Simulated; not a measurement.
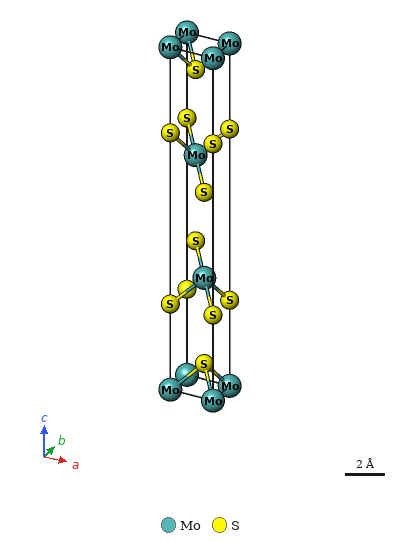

The structure (ball-and-stick view of the cell 3 times as large as that of the calculation, set on its symmetry axes, seen slightly off an axis). Near neighbours in the crystal (not all of them lie inside the picture): Mo has 6 S at 2.39 Å; S has 3 Mo at 2.39 Å.

## Single-point calculation, with input and output: MoS2 (part 1 of 2)

System: MoS2 (R-3m, 3 atoms in the cell).
Method: DFT PBE+U, spin-orbit coupling, plane waves, PAW, Ueff = 8 eV on Mo atom 1 d.

The structure derives from an entry of the Crystallography Open Database. It belongs to a series of runs on one base structure; here: natural orbitals of the symmetric run, filled by rank. Figures and captions count atoms from 1; the log counts them from 0 in places.

What the program printed
```
Warning: output.stress: scf.convergence.dr2_threshold = 1e-7 eV (the SCF's general default) is looser than the 3e-10 eV advised for a printed stress (1e-10 eV for each atom of the cell: 3). What an SCF threshold leaves in a stress goes as its square root, and in the free energy as the threshold itself, and one threshold admits the most on a small cell: of the crystals measured, under no hybrid functional and no lock of the moments, on runs that ended without the residual-converged pass, on stresses that held no estimate of that error, the worst erred by over 100 MPa in a component at 1e-7 eV an atom and by under 5 at 1e-10. Set scf.convergence.dr2_threshold to 3e-10 eV or tighter. The threshold is an SCF's pass mark: one that does not reach it within its budget of iterations ends unconverged, or closes short of it on a stop that the run arms, and scf.convergence.dr2_threshold's page says what that costs each kind of run
basis.fft_grid_basis auto: the FFT boxes are laid along the combinations [[1, -1, 0], [0, 1, 0], [0, -1, 1]] of the cell's own vectors, 3.171, 6.383 and 3.171 Å long. The dense box has 24×45×24 points. Along the cell's own vectors, as sized, it would have 45×45×45, 3.52 times as many. Of the 4 symmetry operations that the crystal satisfies within crystal.symmetry.tolerance (time reversal apart; of a slab, those that keep its plane) the dense box along the cell's own vectors carries 4, and the one as laid loses 2 of those. basis.fft_grid_basis: typed keeps the cell's own vectors: state it where this run's energies or levels are differenced outside the engine with another run's, or held beside a run that keeps those vectors. Those combinations have planes normal to reciprocal vector 3, as the cell's own vectors have. Each planar average written beside output.write_density, output.write_potential has a row for each plane of the box: 24. The volumetric files lie along those combinations, not along the cell's own vectors: a cube or XSF file states them, and fields.json those of NumPy files.
Mo: projections on atomic orbitals take those of the free atom [Ar 3d10] 4s2 4p6 4d5 5s1, of charge +0.00 (hamiltonian.pseudopotentials.projection_atoms); the dataset's partial waves leave at most 3.4e-8 of an orbital's norm unspanned inside its sphere
S: projections on atomic orbitals take those of the free atom [Ne] 3s2 3p4, of charge +0.00 (hamiltonian.pseudopotentials.projection_atoms); the dataset's partial waves leave at most 1.5e-11 of an orbital's norm unspanned inside its sphere
Engine: dft, aarch64-unknown-linux-gnu
Pseudopotentials: kind: paw_fr
Pseudopotential: Mo, paw_fr, valence charge 14, recommended cutoff 420 eV (normal), Mo.paw#standard-fr
Pseudopotential: S, paw_fr, valence charge 6, recommended cutoff 420 eV (normal), S.paw#standard-fr
Functional definition: PBE
  parameter kappa = 0.804
  parameter beta = 0.06672455060314922
  exchange = pbe_x(kappa = kappa, mu = beta*pi^2/3)
  correlation = pbe_c(beta = beta)
Crystal: 3 atoms, lattice volume = 53.250 Å³
Basis set: ecut = 420 eV, 1023 PW (Γ), FFT grids on a1−a2, a2, −a2+a3, exchange–correlation on 48×90×48 points (8 copies of the dense FFT grid, shifted against one another)
Bands: 34, of which v1, the nominal top of the filled ones, is band 26 counted from 1 (25 counted from 0)
Symmetry: 4 space group operations
Magnetic group: BNS 12.58 (UNI 65), of the structure as read, at distance tolerance 3.8e-5 Å
k-points: 100 of 343
Projection manifold: j_resolved (fully-relativistic pseudo-atomic orbitals)
Non-local potential: Mo, projectors of the file, l = 0: 3, l = 1: 4, l = 2: 4, l = 3: 2
Non-local potential: S, projectors of the file, l = 0: 2, l = 1: 4, l = 2: 4
PAW form: soft (Blöchl's): semilocal exchange-correlation on the pseudo side does not see the compensation charge
PAW one-centre angular grid: Mo, 590 points (default); XC on 64 Gauss nodes
PAW one-centre angular grid: S, 110 points (default); XC on 64 Gauss nodes
Initial density: superposition of atomic densities (chi_scale 0.1, normalization cell)
Starting moments: Σ|m| = 2 μB on 1 of 3 sites
Initial wavefunctions: pseudopotential atomic-orbital guess
Functional: x = pbe(κ = 0.804, μ = 0.2195149727645171), c = pbe(β = 0.06672455060314922)
SCF iter   1: F=—  HF=-6754.878485 eV  |F-HF|=—  |Δ(HF+E_count)|=         —  Δρ=1.28e-1  dr2=1.63e1  dr2_m=5.90e-1  ethr=3.10e-3  |M|=2.00e0 ∫|m|=2.02e0 μB  |m|>n=0.0e0 m-floor=0.0e0 τ_xc=8.7e-16 mc-row=0.0e0  β_m=0.30  ⟨swp⟩=7.9  Hψ=18532  notcnv=0  defer=11
preconditioner: auto → none  [insulator: Δε(μ)=2.102 eV  Ē_g=11.066 eV  σ=0.050 eV  W_gap=1.00  n_scr=16 (ndim 8)  ℏωp=21.6 eV  f_vac=0.002  D(μ)=0.00/eV (n_scr^D=0)  ε∞_Penn≈4.8]
SCF iter   2: F=—  HF=-6751.250481 eV  |F-HF|=—  |Δ(HF+E_count)|=    3.63e0  Δρ=5.17e-2  dr2=3.29e0  dr2_m=2.25e-1  ethr=3.10e-3  |M|=1.93e0 ∫|m|=1.96e0 μB  |m|>n=0.0e0 m-floor=0.0e0 τ_xc=9.1e-4 mc-row=0.0e0  β_m=0.30  ⟨swp⟩=4.1  Hψ=9648  notcnv=0  defer=272
preconditioner: auto → Kerker (q_TF=auto, 2.421 Å⁻¹)  [metal: Δε(μ)=0.010 eV  Ē_g=9.163 eV  σ=0.050 eV  W_gap=0.11  n_scr=16 (ndim 8)  ℏωp=21.6 eV  f_vac=0.004  D(μ)=1.36/eV (n_scr^D=4)]
spin=Noncollinear: Kerker preconditioning applied to the charge; magnetization (m_x, m_y, m_z) channels mix plain (no charge-response kernel on spin).
SCF iter   3: F=—  HF=-6750.964648 eV  |F-HF|=—  |Δ(HF+E_count)|=   2.86e-1  Δρ=4.21e-2  dr2=1.15e0  dr2_m=1.29e-1  ethr=3.10e-3  |M|=2.00e0 ∫|m|=2.04e0 μB  |m|>n=0.0e0 m-floor=0.0e0 τ_xc=1.2e-3 mc-row=0.0e0  β_m=0.30  ⟨swp⟩=3.3  Hψ=5902  notcnv=0  defer=225
SCF iter   4: F=—  HF=-6751.016404 eV  |F-HF|=—  |Δ(HF+E_count)|=   5.18e-2  Δρ=4.34e-2  dr2=2.14e0  dr2_m=6.03e-2  ethr=3.10e-3  |M|=1.75e0 ∫|m|=1.85e0 μB  |m|>n=0.0e0 m-floor=0.0e0 τ_xc=1.7e-3 mc-row=0.0e0  β_m=0.30  ⟨swp⟩=3.1  Hψ=7491  notcnv=0  defer=231
SCF iter   5: F=—  HF=-6750.759108 eV  |F-HF|=—  |Δ(HF+E_count)|=   2.57e-1  Δρ=1.84e-2  dr2=2.91e-1  dr2_m=4.15e-2  ethr=3.10e-3  |M|=2.00e0 ∫|m|=2.05e0 μB  |m|>n=0.0e0 m-floor=0.0e0 τ_xc=1.7e-3 mc-row=0.0e0  β_m=1.00  ⟨swp⟩=3.3  Hψ=6896  notcnv=0  defer=200
SCF iter   6: F=—  HF=-6750.785050 eV  |F-HF|=—  |Δ(HF+E_count)|=   2.59e-2  Δρ=1.43e-2  dr2=2.61e-1  dr2_m=3.48e-4  ethr=1.12e-3  |M|=1.96e0 ∫|m|=2.02e0 μB  |m|>n=0.0e0 m-floor=0.0e0 τ_xc=2.4e-3 mc-row=0.0e0  β_m=1.00  ⟨swp⟩=3.0  Hψ=7318  notcnv=0  defer=212
SCF iter   7: F=—  HF=-6750.748930 eV  |F-HF|=—  |Δ(HF+E_count)|=   3.61e-2  Δρ=3.99e-3  dr2=1.29e-2  dr2_m=7.77e-4  ethr=1.00e-3  |M|=2.01e0 ∫|m|=2.07e0 μB  |m|>n=0.0e0 m-floor=0.0e0 τ_xc=2.5e-3 mc-row=0.0e0  β_m=1.00  ⟨swp⟩=3.0  Hψ=5556  notcnv=0  defer=203
SCF iter   8: F=—  HF=-6750.749721 eV  |F-HF|=—  |Δ(HF+E_count)|=   7.91e-4  Δρ=3.07e-3  dr2=8.13e-3  dr2_m=1.24e-5  ethr=4.97e-5  |M|=2.01e0 ∫|m|=2.08e0 μB  |m|>n=0.0e0 m-floor=0.0e0 τ_xc=2.9e-3 mc-row=0.0e0  β_m=1.00  ⟨swp⟩=1.9  Hψ=4126  notcnv=0  defer=193
SCF iter   9: F=—  HF=-6750.749443 eV  |F-HF|=—  |Δ(HF+E_count)|=   2.78e-4  Δρ=6.14e-4  dr2=2.42e-4  dr2_m=2.47e-6  ethr=3.13e-5  |M|=2.01e0 ∫|m|=2.08e0 μB  |m|>n=0.0e0 m-floor=0.0e0 τ_xc=3.0e-3 mc-row=0.0e0  β_m=0.30  ⟨swp⟩=2.2  Hψ=4416  notcnv=0  defer=193
Mixer restart at iter 9: flushing history
spin-set hold released at iteration 9 (site moments contracting): the magnetisation degrees of freedom join the quasi-Newton model from the next iteration; the mixer history was flushed
SCF iter  10: F=—  HF=-6750.749570 eV  |F-HF|=—  |Δ(HF+E_count)|=   1.28e-4  Δρ=4.08e-4  dr2=8.81e-5  dr2_m=1.96e-6  ethr=9.29e-7  |M|=2.01e0 ∫|m|=2.08e0 μB  |m|>n=0.0e0 m-floor=0.0e0 τ_xc=3.2e-3 mc-row=0.0e0  β_m=0.63  ⟨swp⟩=2.2  Hψ=4284  notcnv=0  defer=193
SCF iter  11: F=—  HF=-6750.749748 eV  |F-HF|=—  |Δ(HF+E_count)|=   1.78e-4  Δρ=1.15e-4  dr2=1.19e-5  dr2_m=5.86e-7  ethr=3.39e-7  |M|=2.01e0 ∫|m|=2.08e0 μB  |m|>n=0.0e0 m-floor=0.0e0 τ_xc=3.5e-3 mc-row=0.0e0  β_m=0.10  ⟨swp⟩=2.0  Hψ=5890  notcnv=0  defer=193
Mixer restart at iter 11: flushing history
SCF iter  12: F=—  HF=-6750.783007 eV  |F-HF|=—  |Δ(HF+E_count)|=         —  Δρ=3.13e-4  dr2=1.51e-4  dr2_m=7.14e-7  ethr=4.59e-8  |M|=2.01e0 ∫|m|=2.08e0 μB  |m|>n=0.0e0 m-floor=0.0e0 τ_xc=3.5e-3 mc-row=0.0e0  β_m=0.63  ⟨swp⟩=3.0  Hψ=5180  notcnv=0  defer=193
SCF iter  13: F=—  HF=-6753.706931 eV  |F-HF|=—  |Δ(HF+E_count)|=    2.92e0  Δρ=3.99e-2  dr2=2.04e0  dr2_m=5.71e-3  ethr=4.59e-8  |M|=1.80e0 ∫|m|=1.96e0 μB  |m|>n=0.0e0 m-floor=0.0e0 τ_xc=3.5e-3 mc-row=0.0e0  β_m=0.02  ⟨swp⟩=6.6  Hψ=15292  notcnv=0  defer=199
SCF iter  14: F=—  HF=-6753.737162 eV  |F-HF|=—  |Δ(HF+E_count)|=   3.02e-2  Δρ=3.92e-2  dr2=1.98e0  dr2_m=5.47e-3  ethr=4.59e-8  |M|=1.80e0 ∫|m|=1.96e0 μB  |m|>n=0.0e0 m-floor=0.0e0 τ_xc=3.5e-3 mc-row=0.0e0  β_m=0.04  ⟨swp⟩=3.2  Hψ=8426  notcnv=0  defer=185
SCF iter  15: F=—  HF=-6753.628792 eV  |F-HF|=—  |Δ(HF+E_count)|=   1.08e-1  Δρ=3.18e-2  dr2=1.33e0  dr2_m=3.76e-3  ethr=4.59e-8  |M|=1.83e0 ∫|m|=1.98e0 μB  |m|>n=0.0e0 m-floor=0.0e0 τ_xc=3.6e-3 mc-row=0.0e0  β_m=0.03  ⟨swp⟩=4.8  Hψ=11445  notcnv=0  defer=185
SCF iter  16: F=—  HF=-6753.520581 eV  |F-HF|=—  |Δ(HF+E_count)|=   1.08e-1  Δρ=2.27e-2  dr2=6.97e-1  dr2_m=1.93e-3  ethr=4.59e-8  |M|=1.88e0 ∫|m|=2.02e0 μB  |m|>n=0.0e0 m-floor=0.0e0 τ_xc=3.6e-3 mc-row=0.0e0  β_m=0.05  ⟨swp⟩=5.1  Hψ=12063  notcnv=0  defer=185
SCF iter  17: F=—  HF=-6753.527526 eV  |F-HF|=—  |Δ(HF+E_count)|=   6.95e-3  Δρ=4.19e-3  dr2=1.86e-2  dr2_m=6.62e-4  ethr=4.59e-8  |M|=1.98e0 ∫|m|=2.11e0 μB  |m|>n=0.0e0 m-floor=0.0e0 τ_xc=3.9e-3 mc-row=0.0e0  β_m=0.07  ⟨swp⟩=5.8  Hψ=14745  notcnv=0  defer=180
SCF iter  18: F=—  HF=-6753.894283 eV  |F-HF|=—  |Δ(HF+E_count)|=   3.67e-1  Δρ=6.68e-3  dr2=2.38e-2  dr2_m=1.12e-3  ethr=4.59e-8  |M|=1.97e0 ∫|m|=2.12e0 μB  |m|>n=0.0e0 m-floor=0.0e0 τ_xc=3.9e-3 mc-row=0.0e0  β_m=0.24  ⟨swp⟩=5.1  Hψ=13075  notcnv=0  defer=180
SCF iter  19: F=—  HF=-6754.343428 eV  |F-HF|=—  |Δ(HF+E_count)|=   4.49e-1  Δρ=4.10e-3  dr2=1.56e-2  dr2_m=1.88e-3  ethr=4.59e-8  |M|=2.01e0 ∫|m|=2.25e0 μB  |m|>n=0.0e0 m-floor=0.0e0 τ_xc=5.6e-3 mc-row=0.0e0  β_m=0.42  ⟨swp⟩=5.3  Hψ=14399  notcnv=0  defer=222
SCF iter  20: F=—  HF=-6754.387541 eV  |F-HF|=—  |Δ(HF+E_count)|=   4.41e-2  Δρ=3.66e-3  dr2=4.93e-3  dr2_m=1.64e-3  ethr=4.59e-8  |M|=2.00e0 ∫|m|=2.34e0 μB  |m|>n=0.0e0 m-floor=0.0e0 τ_xc=7.0e-3 mc-row=0.0e0  β_m=0.71  ⟨swp⟩=5.0  Hψ=12585  notcnv=0  defer=209
SCF iter  21: F=—  HF=-6754.400808 eV  |F-HF|=—  |Δ(HF+E_count)|=   1.33e-2  Δρ=2.82e-3  dr2=6.17e-4  dr2_m=9.74e-4  ethr=4.59e-8  |M|=2.00e0 ∫|m|=2.43e0 μB  |m|>n=0.0e0 m-floor=0.0e0 τ_xc=8.2e-3 mc-row=0.0e0  β_m=0.86  ⟨swp⟩=4.1  Hψ=11363  notcnv=0  defer=219
SCF iter  22: F=—  HF=-6754.413446 eV  |F-HF|=—  |Δ(HF+E_count)|=   1.26e-2  Δρ=2.87e-3  dr2=1.52e-3  dr2_m=1.00e-3  ethr=4.59e-8  |M|=2.00e0 ∫|m|=2.53e0 μB  |m|>n=0.0e0 m-floor=0.0e0 τ_xc=9.5e-3 mc-row=0.0e0  β_m=0.93  ⟨swp⟩=4.1  Hψ=9916  notcnv=0  defer=210
SCF iter  23: F=—  HF=-6754.422051 eV  |F-HF|=—  |Δ(HF+E_count)|=   8.61e-3  Δρ=2.56e-3  dr2=2.09e-3  dr2_m=8.02e-4  ethr=4.59e-8  |M|=2.00e0 ∫|m|=2.59e0 μB  |m|>n=0.0e0 m-floor=0.0e0 τ_xc=1.0e-2 mc-row=0.0e0  β_m=0.15  ⟨swp⟩=4.1  Hψ=9282  notcnv=0  defer=209
SCF iter  24: F=—  HF=-6754.429719 eV  |F-HF|=—  |Δ(HF+E_count)|=   7.67e-3  Δρ=3.54e-3  dr2=4.87e-3  dr2_m=1.53e-3  ethr=4.59e-8  |M|=2.00e0 ∫|m|=2.66e0 μB  |m|>n=0.0e0 m-floor=0.0e0 τ_xc=9.5e-3 mc-row=0.0e0  β_m=0.45  ⟨swp⟩=4.0  Hψ=9602  notcnv=0  defer=209
SCF iter  25: F=—  HF=-6754.493608 eV  |F-HF|=—  |Δ(HF+E_count)|=   6.39e-2  Δρ=8.68e-3  dr2=6.81e-2  dr2_m=7.51e-3  ethr=4.59e-8  |M|=2.07e0 ∫|m|=2.96e0 μB  |m|>n=0.0e0 m-floor=0.0e0 τ_xc=1.3e-2 mc-row=0.0e0  β_m=0.57  ⟨swp⟩=5.2  Hψ=12339  notcnv=0  defer=218  recentre
SCF iter  26: F=—  HF=-6754.490216 eV  |F-HF|=—  |Δ(HF+E_count)|=   3.39e-3  Δρ=8.53e-3  dr2=6.63e-2  dr2_m=7.24e-3  ethr=4.59e-8  |M|=2.07e0 ∫|m|=2.94e0 μB  |m|>n=0.0e0 m-floor=0.0e0 τ_xc=1.3e-2 mc-row=0.0e0  β_m=0.90  ⟨swp⟩=2.8  Hψ=7074  notcnv=0  defer=204
SCF iter  27: F=—  HF=-6754.478806 eV  |F-HF|=—  |Δ(HF+E_count)|=   1.14e-2  Δρ=8.25e-3  dr2=6.07e-2  dr2_m=6.73e-3  ethr=4.59e-8  |M|=2.07e0 ∫|m|=2.91e0 μB  |m|>n=0.0e0 m-floor=0.0e0 τ_xc=1.2e-2 mc-row=0.0e0  β_m=0.95  ⟨swp⟩=3.4  Hψ=8187  notcnv=0  defer=204
SCF iter  28: F=—  HF=-6754.442187 eV  |F-HF|=—  |Δ(HF+E_count)|=   3.66e-2  Δρ=6.38e-3  dr2=3.66e-2  dr2_m=4.10e-3  ethr=4.59e-8  |M|=2.03e0 ∫|m|=2.77e0 μB  |m|>n=0.0e0 m-floor=0.0e0 τ_xc=1.1e-2 mc-row=0.0e0  β_m=0.35  ⟨swp⟩=4.7  Hψ=10554  notcnv=0  defer=204
SCF iter  29: F=—  HF=-6754.426093 eV  |F-HF|=—  |Δ(HF+E_count)|=   1.61e-2  Δρ=4.21e-3  dr2=1.52e-2  dr2_m=1.60e-3  ethr=4.59e-8  |M|=2.00e0 ∫|m|=2.65e0 μB  |m|>n=0.0e0 m-floor=0.0e0 τ_xc=1.0e-2 mc-row=0.0e0  β_m=0.67  ⟨swp⟩=4.2  Hψ=10652  notcnv=0  defer=199
SCF iter  30: F=—  HF=-6754.416470 eV  |F-HF|=—  |Δ(HF+E_count)|=   9.62e-3  Δρ=3.75e-3  dr2=1.15e-2  dr2_m=1.29e-3  ethr=4.59e-8  |M|=2.00e0 ∫|m|=2.57e0 μB  |m|>n=0.0e0 m-floor=0.0e0 τ_xc=1.1e-2 mc-row=0.0e0  β_m=0.83  ⟨swp⟩=3.8  Hψ=9530  notcnv=0  defer=199
SCF iter  31: F=—  HF=-6754.406140 eV  |F-HF|=—  |Δ(HF+E_count)|=   1.03e-2  Δρ=3.45e-3  dr2=9.08e-3  dr2_m=1.36e-3  ethr=4.59e-8  |M|=2.00e0 ∫|m|=2.50e0 μB  |m|>n=0.0e0 m-floor=0.0e0 τ_xc=9.9e-3 mc-row=0.0e0  β_m=0.61  ⟨swp⟩=4.0  Hψ=9340  notcnv=0  defer=199
SCF iter  32: F=—  HF=-6754.419591 eV  |F-HF|=—  |Δ(HF+E_count)|=   1.35e-2  Δρ=3.54e-3  dr2=1.05e-2  dr2_m=1.21e-3  ethr=4.59e-8  |M|=2.00e0 ∫|m|=2.60e0 μB  |m|>n=0.0e0 m-floor=0.0e0 τ_xc=1.0e-2 mc-row=0.0e0  β_m=0.69  ⟨swp⟩=4.3  Hψ=10077  notcnv=0  defer=199
SCF iter  33: F=—  HF=-6754.432460 eV  |F-HF|=—  |Δ(HF+E_count)|=   1.29e-2  Δρ=4.84e-3  dr2=2.03e-2  dr2_m=2.25e-3  ethr=4.59e-8  |M|=2.00e0 ∫|m|=2.71e0 μB  |m|>n=0.0e0 m-floor=0.0e0 τ_xc=1.1e-2 mc-row=0.0e0  β_m=0.22  ⟨swp⟩=4.0  Hψ=10143  notcnv=0  defer=202
SCF iter  34: F=—  HF=-6754.421461 eV  |F-HF|=—  |Δ(HF+E_count)|=   1.10e-2  Δρ=4.44e-3  dr2=1.83e-2  dr2_m=1.48e-3  ethr=4.59e-8  |M|=2.00e0 ∫|m|=2.61e0 μB  |m|>n=0.0e0 m-floor=0.0e0 τ_xc=1.0e-2 mc-row=0.0e0  β_m=0.57  ⟨swp⟩=4.1  Hψ=10475  notcnv=0  defer=202
SCF iter  35: F=—  HF=-6754.454453 eV  |F-HF|=—  |Δ(HF+E_count)|=   3.30e-2  Δρ=7.82e-3  dr2=5.68e-2  dr2_m=6.06e-3  ethr=4.59e-8  |M|=2.05e0 ∫|m|=2.84e0 μB  |m|>n=0.0e0 m-floor=0.0e0 τ_xc=1.1e-2 mc-row=0.0e0  β_m=0.25  ⟨swp⟩=4.8  Hψ=11970  notcnv=0  defer=206  recentre
SCF iter  36: F=—  HF=-6754.434515 eV  |F-HF|=—  |Δ(HF+E_count)|=   1.99e-2  Δρ=4.54e-3  dr2=1.92e-2  dr2_m=2.13e-3  ethr=4.59e-8  |M|=2.01e0 ∫|m|=2.72e0 μB  |m|>n=0.0e0 m-floor=0.0e0 τ_xc=1.1e-2 mc-row=0.0e0  β_m=0.89  ⟨swp⟩=4.0  Hψ=9844  notcnv=0  defer=203
SCF iter  37: F=—  HF=-6754.420021 eV  |F-HF|=—  |Δ(HF+E_count)|=   1.45e-2  Δρ=2.97e-3  dr2=8.05e-3  dr2_m=8.73e-4  ethr=4.59e-8  |M|=2.00e0 ∫|m|=2.60e0 μB  |m|>n=0.0e0 m-floor=0.0e0 τ_xc=1.1e-2 mc-row=0.0e0  β_m=0.94  ⟨swp⟩=4.1  Hψ=10281  notcnv=0  defer=202
SCF iter  38: F=—  HF=-6754.410814 eV  |F-HF|=—  |Δ(HF+E_count)|=   9.21e-3  Δρ=3.44e-3  dr2=1.11e-2  dr2_m=1.13e-3  ethr=4.59e-8  |M|=2.00e0 ∫|m|=2.55e0 μB  |m|>n=0.0e0 m-floor=0.0e0 τ_xc=1.2e-2 mc-row=0.0e0  β_m=0.78  ⟨swp⟩=4.0  Hψ=9533  notcnv=0  defer=200
SCF iter  39: F=—  HF=-6754.404511 eV  |F-HF|=—  |Δ(HF+E_count)|=   6.30e-3  Δρ=3.47e-3  dr2=1.14e-2  dr2_m=1.15e-3  ethr=4.59e-8  |M|=2.00e0 ∫|m|=2.50e0 μB  |m|>n=0.0e0 m-floor=0.0e0 τ_xc=1.2e-2 mc-row=0.0e0  β_m=0.36  ⟨swp⟩=3.3  Hψ=8312  notcnv=0  defer=200
SCF iter  40: F=—  HF=-6754.415625 eV  |F-HF|=—  |Δ(HF+E_count)|=   1.11e-2  Δρ=3.06e-3  dr2=8.71e-3  dr2_m=9.12e-4  ethr=4.59e-8  |M|=2.00e0 ∫|m|=2.57e0 μB  |m|>n=0.0e0 m-floor=0.0e0 τ_xc=1.1e-2 mc-row=0.0e0  β_m=0.50  ⟨swp⟩=4.0  Hψ=9542  notcnv=0  defer=197
SCF iter  41: F=—  HF=-6754.408015 eV  |F-HF|=—  |Δ(HF+E_count)|=   7.61e-3  Δρ=3.48e-3  dr2=1.14e-2  dr2_m=1.19e-3  ethr=4.59e-8  |M|=2.00e0 ∫|m|=2.53e0 μB  |m|>n=0.0e0 m-floor=0.0e0 τ_xc=1.2e-2 mc-row=0.0e0  β_m=0.40  ⟨swp⟩=3.6  Hψ=8934  notcnv=0  defer=195
SCF iter  42: F=—  HF=-6754.398764 eV  |F-HF|=—  |Δ(HF+E_count)|=   9.25e-3  Δρ=3.27e-3  dr2=1.02e-2  dr2_m=1.06e-3  ethr=4.59e-8  |M|=2.00e0 ∫|m|=2.46e0 μB  |m|>n=0.0e0 m-floor=0.0e0 τ_xc=1.3e-2 mc-row=0.0e0  ⟨swp⟩=8.8  Hψ=19430  notcnv=0
Mixer restart at iter 42: flushing history
iteration 42: the SCF's residuals had fallen too slowly under its mixing. It goes on by minimising its free energy, and can end on another state than longer mixing would; under `scf.algorithm: density_mixing` no SCF does so, but by `scf.convergence.dm_fallback`
```

The run behind this (3 atoms in its input) took 2.9 min of wall time on 4 threads of Arm Neoverse V1, with a peak memory of 1.3 GiB. Command: `dft run input.yaml --threads 4 --pin off --max-ram 6144MiB --backend cpu --events-out ev --progress --plain --runs-dir out`. The host was shared with other jobs. The program was a development build.
